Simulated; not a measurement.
# Band structure of MoSe₂, by element

Three layers of MoSe₂; a = 3.288 Å in the plane. Computed with PBE and spin–orbit coupling (a plane-wave cutoff of 420 eV and 12 × 12 × 1 k-points). The size of the dots shows how much of each state lies on each element, as shares of the weight projected on atoms.

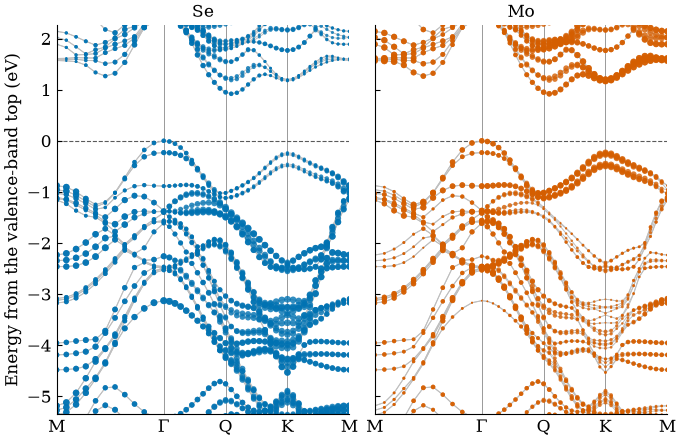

At the valence-band top, at Γ, 60 % of the weight lies on Mo and 40 % on Se. At the conduction-band bottom, between Q and K (about 9 % of the way from Q), 61 % of the weight lies on Mo and 39 % on Se. Along this path the valence-band top lies at Γ and the conduction-band bottom between Q and K (about 9 % of the way from Q). That makes an indirect gap of 0.92 eV. Vertical transitions start at 1.40 eV, at K. PBE as a rule gives too small a gap, so the measured one is probably larger.

The run (SCF and bands, PBE+D3(BJ), spin-orbit, MoSe2, 9 atoms, k-mesh 12×12×1, cutoff 420 eV) took 5.7 min on 4 threads of Arm Neoverse V1, shared host.
